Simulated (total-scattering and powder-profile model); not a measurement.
# Ripples and resolution in the pair distribution function of ScBi

ScBi, cubic, space group Fm3̄m (No. 225), with a = 6.024 Å (computed by DFT). G(r) was computed from the structure for X-rays, with the data cut at Q = 12 and 20 Å⁻¹.

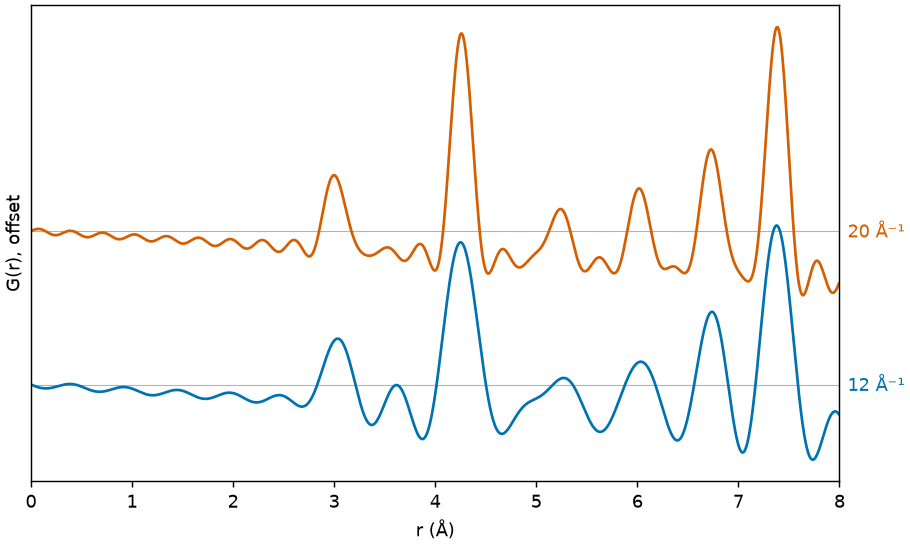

Two distances can be told apart only if they differ by about π/Q_max, which is 0.26 Å at 12 Å⁻¹ and 0.16 Å at 20 Å⁻¹. Thermal motion sets another limit: the pairs at the first distance alone give a peak about 0.19 Å wide, however far the data go. The cut also leaves ripples around every peak, with a period of about 2π/Q_max, 0.52 Å in the lowest curve. They are no distances, though they look like small peaks. Whether ScBi takes this structure at room conditions isn't tested here.
